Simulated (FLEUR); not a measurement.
# A series of single points on Cu

System: Cu (Fm-3m, 1 atom in the cell).
Method: Kohn-Sham DFT of a periodic cell, PZ, all-electron, no spin polarisation (FLEUR MaX-R8.1 (patched build s14)).

The 5 runs differ only in the geometry, by an even scaling of the cell at fixed fractional positions. The structure derives from an entry of the Crystallography Open Database.

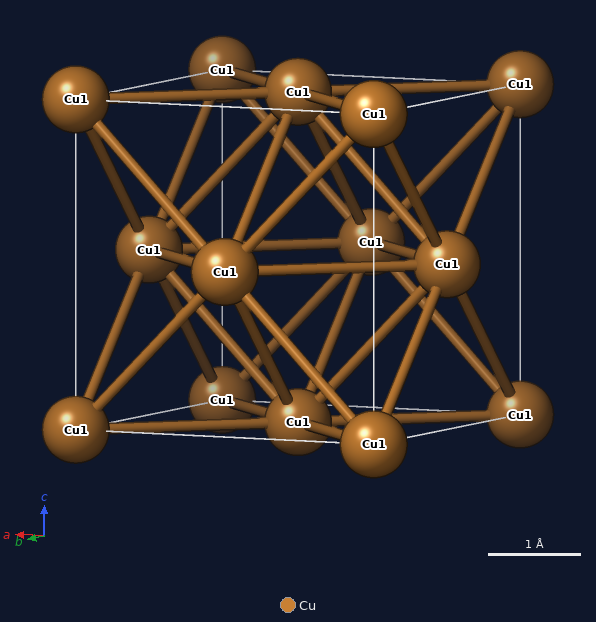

Figure 1. The structure of run 3 (ball-and-stick view of the cell 4 times as large as that of the calculation, set on its symmetry axes, seen at an oblique angle; atoms are numbered from 1 in the order of the input).

**Input of run 3**
```
<?xml version="1.0" encoding="UTF-8" standalone="no"?>
<fleurInput fleurInputVersion="0.39">
   <comment>
      Cu                                                                                                  
   </comment>
   <calculationSetup>
      <cutoffs Kmax="3.93" Gmax="12.2" GmaxXC="12.2" numbands="0"/>
      <scfLoop itmax="60" minDistance="0.00001" maxIterBroyd="15" imix="Anderson" alpha="0.05" precondParam="0.0" spinf="2.0"/>
      <coreElectrons ctail="T" frcor="F" kcrel="0" coretail_lmax="0"/>
      <xcFunctional name="pz" relativisticCorrections="F"/>
      <magnetism jspins="1"/>
      <soc l_soc="F" theta="0.0" phi="0.0" spav="F"/>
      <expertModes spex="0" secvar="F"/>
      <geometryOptimization l_f="F" forcealpha="1.0" forcemix="BFGS" epsdisp="0.00001" epsforce="0.00001"/>
      <ldaU l_linMix="F" mixParam="0.05" spinf="1.0"/>
   </calculationSetup>
   <cell>
      <bzIntegration valenceElectrons="19.0" mode="hist" fermiSmearingEnergy="0.00183747">
         <kPointListSelection listName="default-1"/>
         <!-- k-points included here -->
         <xi:include xmlns:xi="http://www.w3.org/2001/XInclude" href="kpts.xml"> </xi:include>
      </bzIntegration>
      <!-- symmetry operations included here -->
      <xi:include xmlns:xi="http://www.w3.org/2001/XInclude" href="sym.xml"> </xi:include>
      <bulkLattice scale="1.0000000000">
         <bravaisMatrix>
            <row-1>    0.0000000000000000     3.4156799702145002     3.4156799702145002</row-1>
            <row-2>    3.4156799702145002     0.0000000000000000     3.4156799702145002</row-2>
            <row-3>    3.4156799702145002     3.4156799702145002     0.0000000000000000</row-3>
         </bravaisMatrix>
      </bulkLattice>
   </cell>
   <atomSpecies>
      <species name="Copper (Cu)" element="Cu" atomicNumber="29">
         <mtSphere radius="2.19" gridPoints="741" logIncrement="0.017"/>
         <atomicCutoffs lmax="9" lnonsphr="7"/>
         <electronConfig flipSpins="F">
            <coreConfig>(1s1/2) (2s1/2) (2p1/2) (2p3/2)</coreConfig>
            <valenceConfig>(3s1/2) (3p1/2) (3p3/2) (4s1/2) (3d3/2) (3d5/2)</valenceConfig>
            <stateOccupation state="(4s1/2)" spinUp="0.500000" spinDown="0.500000"/>
         </electronConfig>
         <energyParameters s="4" p="4" d="3" f="4"/>
         <lo type="SCLO" l="0" n="3" eDeriv="0"/>
         <lo type="SCLO" l="1" n="3" eDeriv="0"/>
         <lo type="SCLO" l="1" n="3" eDeriv="1"/>
         <lo type="SCLO" l="2" n="3" eDeriv="2"/>
         <lo type="SCLO" l="3" n="4" eDeriv="2"/>
      </species>
   </atomSpecies>
   <atomGroups>
      <atomGroup species="Copper (Cu)">
         <relPos label="                   1">.0000000000 .0000000000 .0000000000</relPos>
         <force calculate="T" relaxXYZ="TTT"/>
      </atomGroup>
   </atomGroups>
   <output dos="F" band="F" slice="F">
      <checks vchk="F" cdinf="F"/>
      <bandDOS minEnergy="-.5*Htr" maxEnergy="0.5*Htr" sigma="0.015" storeEVData="T"/>
      <vacuumDOS vacdos="F" integ="F" star="F" nstars="0" locx1="0.0" locy1="0.0" locx2="0.0" locy2="0.0" nstm="0" tworkf="0.0"/>
      <unfoldingBand unfoldBand="F" supercellX="1" supercellY="1" supercellZ="1"/>
      <plotting iplot="0" polar="F">
         <plot TwoD="T" vec1="  1.0  0.0  0.0" vec2="  0.0  1.0  0.0" vec3="  0.0  0.0  1.0" zero="  0.0  0.0  0.0" file="plot"/>
      </plotting>
      <chargeDensitySlicing numkpt="0" minEigenval="0.0" maxEigenval="0.0" nnne="0" pallst="F"/>
      <specialOutput eonly="F"/>
      <magneticCircularDichroism mcd="F" energyLo="-10.0" energyUp="0.0"/>
   </output>
  <!-- We include the file relax.xml here to enable relaxations (see documentation) -->
  <xi:include xmlns:xi="http://www.w3.org/2001/XInclude" href="relax.xml"> <xi:fallback/> </xi:include>
</fleurInput>
```

Command:
```bash
inpgen -f crystal.txt -profile fastHighL; fleur
```

Lattice vectors (Å) and fractional positions of run 3:
```
   0.000000    1.807500    1.807500
   1.807500    0.000000    1.807500
   1.807500    1.807500    0.000000
Cu  0.000000  0.000000  0.000000
```

Run 2 has the same physical settings and fractional positions; its lattice vectors (Å) are:
```
   0.000000    1.783071    1.783071
   1.783071    0.000000    1.783071
   1.783071    1.783071    0.000000
```

**Results, with one run withheld**

| run | volume per atom (Å³) | free energy per atom, from the lowest run given (meV) |
| --- | --- | --- |
| 1 | 11.102 | 0.00 |
| 2 | 11.338 | ? |
| 3 | 11.810 | 38.93 |
| 4 | 12.283 | 84.30 |
| 5 | 12.519 | 111.04 |

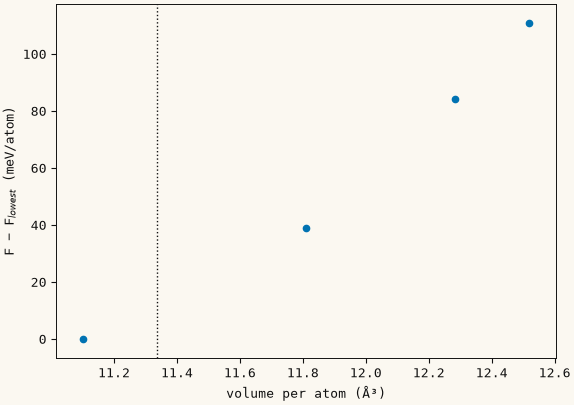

Figure 2. Free energy per atom of the runs given; the dotted line marks run 2.

Estimate the energy of run 2 from the others.

A quadratic polynomial in V^(−2/3) (the Birch–Murnaghan form), fitted to the 4 runs given, misses them by at most 0.20 meV per atom. With x = V^(−2/3) − 0.19177 Å⁻², it reads F = 47.248 − 8118.3 x + 3.232e+05 x² (meV per atom). At run 2 it gives 8.64 meV per atom, and the run itself gives 8.35. The fit has no minimum inside this range.

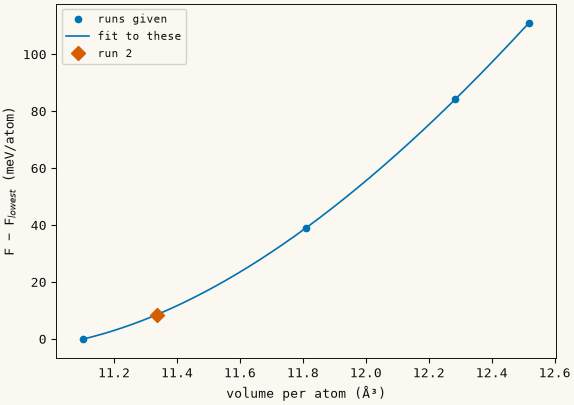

Figure 3. The fit and the withheld run.

**Output (run 2)**
```
Welcome to FLEUR        (www.flapw.de)
      MaX-Release 8.1          (www.max-centre.eu)

 ========== k-point set info ==========
 Selected k-point list: default-1
 k-point list type: mesh
 13 x 13 x 13
 Number of k points: 84

 ------------Calculation Setup---------------------------
 Number of OMP-threads    :            1
 Number of basis functions:          119
 Approximate size of matrices (H+S) per k-point:         0.000 GB
 --------------------------------------------------------

 Iteration:     1   Distance:      39.30016542 me/bohr^3

 Iteration:     2   Distance:      29.09326748 me/bohr^3

 Iteration:     3   Distance:       8.32708917 me/bohr^3

 Iteration:     4   Distance:       5.84207601 me/bohr^3

 Iteration:     5   Distance:       1.29189915 me/bohr^3

 Iteration:     6   Distance:       2.33802878 me/bohr^3

 Iteration:     7   Distance:       0.50273479 me/bohr^3

 Iteration:     8   Distance:       0.11168092 me/bohr^3

 Iteration:     9   Distance:       0.02108504 me/bohr^3

 Iteration:    10   Distance:       0.00022878 me/bohr^3

 Iteration:    11   Distance:       0.00019996 me/bohr^3

 Iteration:    12   Distance:       0.00000799 me/bohr^3

 ********************************************************************
 Run finished successfully
 Stop message:
   all done
 ********************************************************************
```

Time and hardware: 5 timed runs behind this (PZ equation of state) took 4.5 to 5.5 s of wall time each (median 5.3 s), on one thread of AMD EPYC 7B13 (Zen 3). The hosts were shared with other jobs.
